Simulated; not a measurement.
# TiO2 (Pbcn): V_Ti, q = −1

Wanted: the geometry of V_Ti at charge −1 in TiO2 (Pbcn), and the states that it brings. We take a cell of 96 host atoms with 1 Ti taken out.

Main program and level: unnamed code; plane-wave PAW DFT, r2SCAN; relaxation and single points of a defect supercell at fixed charge in a uniform background.

## (1) Starting point

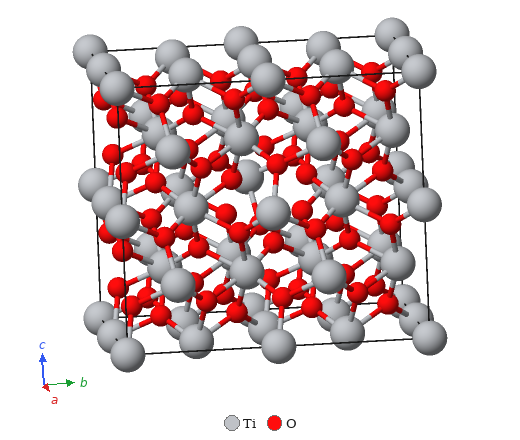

The starting structure, seen slightly off an axis (titanium light grey, oxygen red). Bonds to atoms that aren't drawn are left out. Some periodic images of atoms are drawn too.

The cell holds 95 atoms: 31 Ti and 64 O. Cell: a = 9.092 Å, b = 11.028 Å, c = 9.789 Å, α = 90.0°, β = 90.0°, γ = 90.0°. It derives from TiO2 (space group Pbcn). Nearest the centre at fractional (0.500, 0.412, 0.625): O67 at 1.87 Å, O17 at 1.87 Å, O19 at 1.95 Å, O54 at 1.95 Å, O47 at 2.10 Å, O93 at 2.10 Å, Ti87 at 3.12 Å, Ti75 at 3.12 Å. The cell carries charge −1.

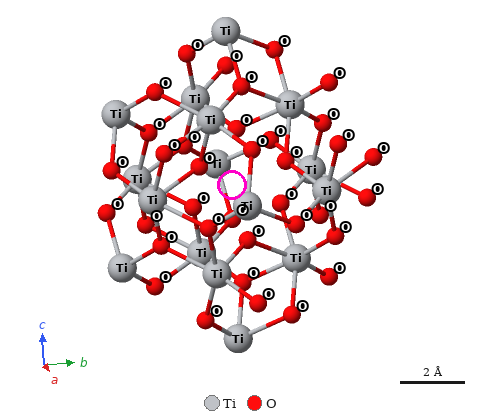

The atoms within 5 Å of the centre. A ring marks the centre wherever it is empty.

Screening for the image-charge correction: ε∞ = (8.12, 6.56, 7.66), ε0 = (96.87, 32.60, 88.34), computed on the host (DFPT, PBEsol, on the r2SCAN cell), and a cell off the functional's own equilibrium shifts the ionic part.

The cell's shortest repeat is 9.1 Å.

The total moment is held at 1 μB.

## (2) Geometry, r2SCAN

Random displacements of about 0.05 Å break the site symmetry at the start, so that the relaxation can reach a distorted minimum if there is one. Forces are taken at one point at (¼, ¼, ¼). The cell holds 1 electron more than the neutral one, with a uniform background that keeps it neutral on the whole. The electron count is odd, so at least one spin is unpaired; this run locks the moment at 1 μB.

qm1_M1.relax/input.yaml

```yaml
crystal:
  lattice:
    - [9.09218302, 0.0, 0.0]
    - [0.0, 11.02768453, 0.0]
    - [0.0, 0.0, 9.78927108]
  atoms:
    - { symbol: Ti, position: [0.25, 0.33790859, 0.375] }
    - { symbol: Ti, position: [0.0, 0.41209141, 0.125] }
[... 2 atom lines left out ...]
    - { symbol: O, position: [0.36443559, 0.30908112, 0.04041709] }
    - { symbol: O, position: [0.11443559, 0.44091888, 0.45958291] }
    - { symbol: O, position: [0.38556441, 0.44091888, 0.29041709] }
[... 1 atom line left out ...]
    - { symbol: O, position: [0.36443559, 0.19091888, 0.29041709] }
[... 2 atom lines left out ...]
    - { symbol: O, position: [0.13556441, 0.19091888, 0.45958291] }
    - { symbol: Ti, position: [0.25, 0.33790859, 0.875] }
    - { symbol: Ti, position: [0.0, 0.41209141, 0.625] }
    - { symbol: Ti, position: [0.25, 0.16209141, 0.625] }
[... 1 atom line left out ...]
    - { symbol: O, position: [0.36443559, 0.30908112, 0.54041709] }
[... 1 atom line left out ...]
    - { symbol: O, position: [0.38556441, 0.44091888, 0.79041709] }
    - { symbol: O, position: [0.13556441, 0.30908112, 0.70958291] }
    - { symbol: O, position: [0.36443559, 0.19091888, 0.79041709] }
[... 1 atom line left out ...]
    - { symbol: O, position: [0.38556441, 0.05908112, 0.54041709] }
[... 9 atom lines left out ...]
    - { symbol: O, position: [0.36443559, 0.69091888, 0.29041709] }
[... 1 atom line left out ...]
    - { symbol: O, position: [0.38556441, 0.55908112, 0.04041709] }
[... 3 atom lines left out ...]
    - { symbol: Ti, position: [0.25, 0.66209141, 0.625] }
[... 1 atom line left out ...]
    - { symbol: O, position: [0.36443559, 0.80908112, 0.54041709] }
[... 3 atom lines left out ...]
    - { symbol: O, position: [0.36443559, 0.69091888, 0.79041709] }
    - { symbol: O, position: [0.11443559, 0.55908112, 0.70958291] }
    - { symbol: O, position: [0.38556441, 0.55908112, 0.54041709] }
[... 1 atom line left out ...]
    - { symbol: Ti, position: [0.75, 0.33790859, 0.375] }
[... 2 atom lines left out ...]
    - { symbol: Ti, position: [0.5, 0.08790859, 0.375] }
[... 1 atom line left out ...]
    - { symbol: O, position: [0.61443559, 0.44091888, 0.45958291] }
[... 1 atom line left out ...]
    - { symbol: O, position: [0.63556441, 0.30908112, 0.20958291] }
[... 3 atom lines left out ...]
    - { symbol: O, position: [0.63556441, 0.19091888, 0.45958291] }
    - { symbol: Ti, position: [0.75, 0.33790859, 0.875] }
    - { symbol: Ti, position: [0.75, 0.16209141, 0.625] }
    - { symbol: Ti, position: [0.5, 0.08790859, 0.875] }
    - { symbol: O, position: [0.86443559, 0.30908112, 0.54041709] }
    - { symbol: O, position: [0.61443559, 0.44091888, 0.95958291] }
    - { symbol: O, position: [0.88556441, 0.44091888, 0.79041709] }
    - { symbol: O, position: [0.63556441, 0.30908112, 0.70958291] }
    - { symbol: O, position: [0.86443559, 0.19091888, 0.79041709] }
    - { symbol: O, position: [0.61443559, 0.05908112, 0.70958291] }
[... 1 atom line left out ...]
    - { symbol: O, position: [0.63556441, 0.19091888, 0.95958291] }
[... 3 atom lines left out ...]
    - { symbol: Ti, position: [0.5, 0.58790859, 0.375] }
[... 5 atom lines left out ...]
    - { symbol: O, position: [0.61443559, 0.55908112, 0.20958291] }
[... 1 atom line left out ...]
    - { symbol: O, position: [0.63556441, 0.69091888, 0.45958291] }
[... 2 atom lines left out ...]
    - { symbol: Ti, position: [0.75, 0.66209141, 0.625] }
    - { symbol: Ti, position: [0.5, 0.58790859, 0.875] }
[... 3 atom lines left out ...]
    - { symbol: O, position: [0.63556441, 0.80908112, 0.70958291] }
[... 1 atom line left out ...]
    - { symbol: O, position: [0.61443559, 0.55908112, 0.70958291] }
    - { symbol: O, position: [0.88556441, 0.55908112, 0.54041709] }
    - { symbol: O, position: [0.63556441, 0.69091888, 0.95958291] }
  host:
    repeats: [2, 2, 2]
    atoms:
      - { symbol: Ti, position: [0.5, 0.67581718, 0.75] }
      - { symbol: Ti, position: [0.0, 0.82418282, 0.25] }
      # ... 10 more atoms of the perfect host
total_charge: -1
basis:
  ecutwfc: 500
  xc_grid: 2
hamiltonian:
  xc: r2scan
  pseudopotentials: { kind: paw, paw: { folder: soft_1 } }
kpoints:
  mp_grid: { grid: [1, 1, 1], shift: [0.25, 0.25, 0.25] }
magnetization:
  spin_polarized: true
  initial_magnetization: 1
  spin_locking: { lock_magnetization: hard }
scf:
  occupations: { method: fixed }
  max_iter: 80
output:
  forces: true
  charged_corrections:
    epsilon: [8.12, 6.56, 7.66]
    static_epsilon: [96.87, 32.6, 88.34]
    defect_position: [0.5, 0.412091, 0.625]
relax:
  f_tol: 0.02
  max_steps: 80
  random_displacement: { amplitude: 0.05, seed: 2906 }
checkpoint:
  write: "../qm1_M1.relax.run"
  compress: false
  write_wavefunctions: true
  write_every: 100000
```

Started as:

```sh
$ dft run input.yaml --threads 32 --pin off --max-ram 56524MiB --backend cuda --events-out ev --progress --plain --runs-dir out --max-vram 78GiB
```

Numbers of over 12 decimals in the logs are rounded to 6 here.

Log:

```text
[... repeated set-up lines and file paths are left out, and long positions are rounded to six places ...]
Warning: This run holds its total moment fixed (magnetization.spin_locking.lock_magnetization: hard) and mixes its density by anderson or broyden (scf.mixing.algorithm, typed or taken by auto). [...]
Engine: dft, aarch64-unknown-linux-gnu
Pseudopotentials: kind: paw
Pseudopotential: Ti, paw, valence charge 12, recommended cutoff 500 eV (meta_gga), soft_1/Ti.paw
Pseudopotential: O, paw, valence charge 6, recommended cutoff 500 eV (meta_gga), soft_1/O.paw
Functional definition: r2SCAN
  parameter k0 = 0.174
  parameter k1 = 0.065
  parameter a1 = 4.9479
  exchange = r2scan_x(k0 = k0, k1 = k1, a1 = a1)
  correlation = r2scan_c
[...]
Crystal: 95 atoms, lattice volume = 981.528 Å³
Basis set: ecut = 500 eV, 24899 PW (Γ), exchange–correlation on 144×162×144 points (8 copies of the dense FFT grid, shifted against one another)
Bands: 474, of which v1, the nominal top of the filled ones, is band 379 counted from 1 (378 counted from 0)
Symmetry: 1 space group operations
k-points: 1
Non-local potential: Ti, projectors of the file, l = 0: 3, l = 1: 2, l = 2: 3, l = 3: 1
Non-local potential: O, projectors of the file, l = 0: 2, l = 1: 2, l = 2: 1
PAW form: soft (Blöchl's): semilocal exchange-correlation on the pseudo side does not see the compensation charge
PAW frozen core: Ti, regenerated for the run's functional (the file was generated under x = pbe(κ = 0.804, μ = 0.219515), c = pbe(β = 0.066725))
PAW frozen core: O, regenerated for the run's functional (the file was generated under x = pbe(κ = 0.804, μ = 0.219515), c = pbe(β = 0.066725))
PAW one-centre angular grid: Ti, 590 points (default); XC on 160 Gauss nodes
PAW one-centre angular grid: O, 302 points (default); XC on 160 Gauss nodes
Initial density: superposition of atomic densities (chi_scale 0.1, normalization cell, long waves kept (reshape's long-wave potential 0.50 eV rms))
Starting moments: Σ|m| = 1 μB on 95 of 95 sites
Initial wavefunctions: pseudopotential atomic-orbital guess
[...]
Functional: x = r2scan, c = r2scan; τ floored in thin density (d = 2e-4 eV/Å³)
SCF iter   1: F=—  HF=-114148.857121 eV  |F-HF|=—  |Δ(HF+E_count)|=         —  Δρ=4.65e-2 (↑4.20e-2 ↓4.65e-2)  dr2=9.04e1  dr2_τ=2.73e0  dr2_m=2.44e-1  M=1.000 μB ∫|m|=1.065 μB  β_m=1.20  ethr=3.10e-3  ⟨swp⟩=4.0  Hψ=2574  notcnv=0  defer=184
preconditioner: auto → Resta (q_TF=auto, 2.613 Å⁻¹)  ε∞=7.2  [insulator: Δε(μ)=0.069 eV  Ē_g=10.732 eV  n_scr=282 (ndim 8)  ℏωp=26.7 eV  f_vac=0.001  ε∞_Penn≈7.2]
spin=Collinear: Resta preconditioning applied to the charge; magnetization (m = ρ↑ − ρ↓) channel mixes plain (no charge-response kernel on spin).
SCF iter   2: F=—  HF=-114146.389459 eV  |F-HF|=—  |Δ(HF+E_count)|=    2.47e0  Δρ=3.12e-2 (↑2.56e-2 ↓3.12e-2)  dr2=3.23e1  dr2_τ=6.31e-1  dr2_m=5.38e-1  M=1.000 μB ∫|m|=1.305 μB  β_m=1.20  ethr=3.10e-3  ⟨swp⟩=2.5  Hψ=1532  notcnv=0  defer=182  κ⁻¹=1.0e0(r=1)
[...]
SCF iter  29: F=—  HF=-114149.031279 eV  |F-HF|=—  |Δ(HF+E_count)|=   2.65e-3  Δρ=1.61e-3 (↑1.61e-3 ↓7.34e-4)  dr2=2.96e-2  dr2_τ=7.94e-4  dr2_m=9.37e-3  M=1.000 μB ∫|m|=3.286 μB  β_m=1.20  ethr=2.06e-8  ⟨swp⟩=4.0  Hψ=2019  notcnv=0  defer=187
Mixer restart at iter 29: flushing history
SCF iter  30: F=—  HF=-114149.042461 eV  |F-HF|=—  |Δ(HF+E_count)|=   1.12e-2  Δρ=2.92e-3 (↑2.92e-3 ↓2.15e-3)  dr2=1.48e-1  dr2_τ=2.51e-3  dr2_m=3.46e-2  M=1.000 μB ∫|m|=3.363 μB  β_m=1.20  ethr=2.06e-8  ⟨swp⟩=4.5  Hψ=2355  notcnv=0  defer=187  κ⁻¹=1.0e0(r=1)
[...]
SCF iter  40: F=—  HF=-114149.048970 eV  |F-HF|=—  |Δ(HF+E_count)|=   1.48e-2  Δρ=2.11e-3 (↑2.11e-3 ↓1.33e-3)  dr2=5.57e-2  dr2_τ=1.91e-3  dr2_m=1.45e-2  M=1.000 μB ∫|m|=3.327 μB  β_m=1.20  ethr=2.06e-8  ⟨swp⟩=5.5  Hψ=2718  notcnv=0  defer=187
Mixer restart at iter 40: flushing history
SCF iter  41: F=—  HF=-114149.083660 eV  |F-HF|=—  |Δ(HF+E_count)|=   3.47e-2  Δρ=7.14e-3 (↑1.21e-3 ↓7.14e-3)  dr2=7.66e-1  dr2_τ=1.16e-2  dr2_m=1.18e-1  M=1.000 μB ∫|m|=3.396 μB  β_m=1.20  ethr=2.06e-8  ⟨swp⟩=5.0  Hψ=2691  notcnv=0  defer=187
SCF iter  42: F=—  HF=-114149.167531 eV  |F-HF|=—  |Δ(HF+E_count)|=   8.39e-2  Δρ=9.51e-3 (↑2.12e-3 ↓9.51e-3)  dr2=1.78e0  dr2_τ=2.19e-2  dr2_m=1.54e-1  M=1.000 μB ∫|m|=3.523 μB  β_m=1.20  ethr=2.06e-8  ⟨swp⟩=5.0  Hψ=2745  notcnv=0  defer=187
[...]
SCF iter  43: F=—  HF=-114149.098657 eV  |F-HF|=—  |Δ(HF+E_count)|=   6.89e-2  Δρ=3.82e-3 (↑3.65e-3 ↓3.82e-3)  dr2=6.13e-1  dr2_τ=5.72e-3  dr2_m=1.88e-2  M=1.000 μB ∫|m|=3.440 μB  β_m=1.20  ethr=2.06e-8  ⟨swp⟩=5.5  Hψ=3197  notcnv=0  defer=187  κ⁻¹=1.0e0(r=1)
SCF iter  44: F=—  HF=-114149.148103 eV  |F-HF|=—  |Δ(HF+E_count)|=   4.94e-2  Δρ=1.03e-2 (↑1.03e-2 ↓2.35e-3)  dr2=1.70e0  dr2_τ=2.14e-2  dr2_m=1.90e-1  M=1.000 μB ∫|m|=3.309 μB  β_m=1.20  ethr=2.06e-8  ⟨swp⟩=5.0  Hψ=3207  notcnv=0  defer=187  κ⁻¹=1.2e-1(r=2)
SCF iter  45: F=—  HF=-114149.151104 eV  |F-HF|=—  |Δ(HF+E_count)|=   3.00e-3  Δρ=1.01e-2 (↑1.01e-2 ↓2.29e-3)  dr2=1.63e0  dr2_τ=1.96e-2  dr2_m=1.81e-1  M=1.000 μB ∫|m|=3.316 μB  β_m=1.20  ethr=2.06e-8  ⟨swp⟩=3.5  Hψ=1913  notcnv=0  defer=187  κ⁻¹=1.3e-3(r=3)
[...]
SCF iter  78: F=—  HF=-114149.355787 eV  |F-HF|=—  |Δ(HF+E_count)|=   1.75e-3  Δρ=1.62e-2 (↑1.62e-2 ↓2.57e-3)  dr2=4.84e0  dr2_τ=5.81e-2  dr2_m=4.89e-1  M=1.000 μB ∫|m|=3.558 μB  β_m=1.20  ethr=2.06e-8  ⟨swp⟩=1.0  Hψ=2451  notcnv=0  κ⁻¹=2.4e-5(r=8)
SCF iter  79: F=—  HF=-114149.348457 eV  |F-HF|=—  |Δ(HF+E_count)|=   7.33e-3  Δρ=1.61e-2 (↑1.61e-2 ↓2.90e-3)  dr2=4.81e0  dr2_τ=5.73e-2  dr2_m=4.90e-1  M=1.000 μB ∫|m|=3.579 μB  β_m=1.20  ethr=2.06e-8  ⟨swp⟩=1.0  Hψ=3131  notcnv=0  κ⁻¹=4.8e-6(r=8)
SCF iter  80: F=—  HF=-114149.347972 eV  |F-HF|=—  |Δ(HF+E_count)|=   4.86e-4  Δρ=1.61e-2 (↑1.61e-2 ↓2.96e-3)  dr2=4.82e0  dr2_τ=5.73e-2  dr2_m=4.90e-1  M=1.000 μB ∫|m|=3.580 μB  β_m=1.20  ethr=2.06e-8  ⟨swp⟩=1.0  Hψ=2190  notcnv=0  κ⁻¹=4.2e-6(r=8)
Error: did not converge after 80 iterations: dr2 = 4.82e0 (threshold 1.00e-5), under the density mixer `broyden`, which `scf.mixing.algorithm: auto` chose by the deck's other keys (type `scf.mixing.algorithm: broyden` to keep it); [...]
```

Elapsed: 7.3 s, on 1 × NVIDIA GB200 with 32 threads of Arm Neoverse V2, shared host; peak memory 1.6 GiB.

Reading the cycles: dr2 is the Hartree energy of the density residual (eV), the measure of convergence; HF is the Harris–Foulkes estimate of the energy, which meets the free energy F at convergence.

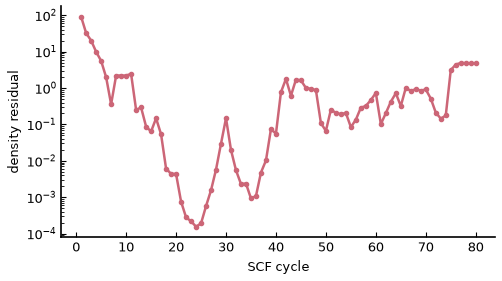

Residual by cycle in this run.

The run stopped without converging, so none of its numbers is a property of the system.

After 80 cycles the residual stands at 4.8, against 0.77 at cycle 41 and a least value of 1.6e-4. The cap of 80 cycles in the input ended the loop.

The program's message: “Error: did not converge after 80 iterations: dr2 = 4.82e0 (threshold 1.00e-5), under the density mixer `broyden`, which `scf.mixing.algorithm: auto` chose by the deck's other keys (type `scf.mixing.al …”

(Continued in part 2 of 3.)

[Logs are printed without paths, hosts, clocks, repeated set-up lines and the standing remarks that a program may print on its own settings, such as how far it seeks lower states.]

[Hosts, paths, dates, database ids (printed as entryN), source tags and the programs' standing remarks are cut or masked in the printed files.]

[A defect's name tells the site on which it was built; relaxed atoms can leave that site.]

[For some hosts the program warned that the k-mesh of the response run may be too coarse for force constants and the static dielectric constant; such warnings are not shown here.]
